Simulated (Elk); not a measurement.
## BeSe (F-43m): refractive index against wavelength

The refractive index of BeSe (F-43m) below the direct gap (4.49 eV on the mesh) is read from one computed spectrum, n = √(Re ε).

Cell: a, b, c = 3.585, 3.585, 3.585 Å (primitive vectors), 2 atoms.

Method: Elk 11.2.3 (patched build), LDA, independent particles, k-mesh 11×11×11, Lorentzian half width 0.15 eV.

Launch of the response step: `OMP_NUM_THREADS=4 elk`. The run took 27 s, its band step included, on 4 threads of Arm Neoverse N1, with other jobs on the host.

```tsv
wavelength (nm)	photon energy E (eV)	n
1064	1.165	2.6135
850	1.459	2.6346
700	1.771	2.6633
633	1.959	2.6841
532	2.331	2.7342
450	2.755	?
405	3.061	2.8790
```

In the single-oscillator model n² − 1 = E₀E_d/(E₀² − E²), so 1/(n² − 1) = E₀/E_d − E²/(E₀E_d) is linear in E².

Working, on the rows shown:

| x = E² (eV²) | y = 1/(n² − 1) |
| --- | --- |
| 1.35784 | 0.171515 |
| 2.12762 | 0.168319 |
| 3.13716 | 0.164118 |
| 3.83641 | 0.161176 |
| 5.43137 | 0.15442 |
| 9.37179 | 0.1372 |

Means: x̄ = 4.2104, ȳ = 0.15946. Σ(x − x̄)(y − ȳ) = -0.1795, Σ(x − x̄)² = 41.9. Slope = -0.1795 / 41.9 = -0.004285; intercept = ȳ − slope · x̄ = 0.1775. Turned back into n, the line misses the rows shown by at most 0.0015.

Q: Fill in the last column of the withheld row.

A: At x = 7.5912 the line gives y = 0.14497, that is 2.8103. The run gave 2.8094, so the interpolation is off by 0.00092, 0.3 % of the range in the table.

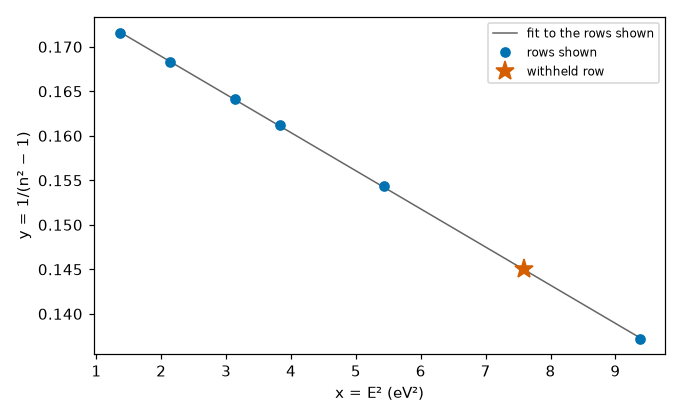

Refitted with all rows, the slope is -0.004279 and the intercept 0.17749. These give E₀ = √(intercept/−slope) = 6.44 eV and E_d = E₀/intercept = 36.3 eV; E₀ is 1.4 times the direct gap. The electronic limit at long wavelengths, without lattice vibrations, is n = √(1 + 1/intercept) = 2.576. The cell comes from an older database entry, whose edges can be off by a per cent or so. Excitons are left out and so are local fields; LDA gaps are as a rule too small. The values come from a sum over the points of one k-mesh and carry its error, which grows as the direct gap shrinks. Spin-orbit coupling is left out.

[Logs are printed without paths, hosts, clocks, repeated set-up lines and the standing remarks that a program may print on its own settings, such as how far it seeks lower states.]
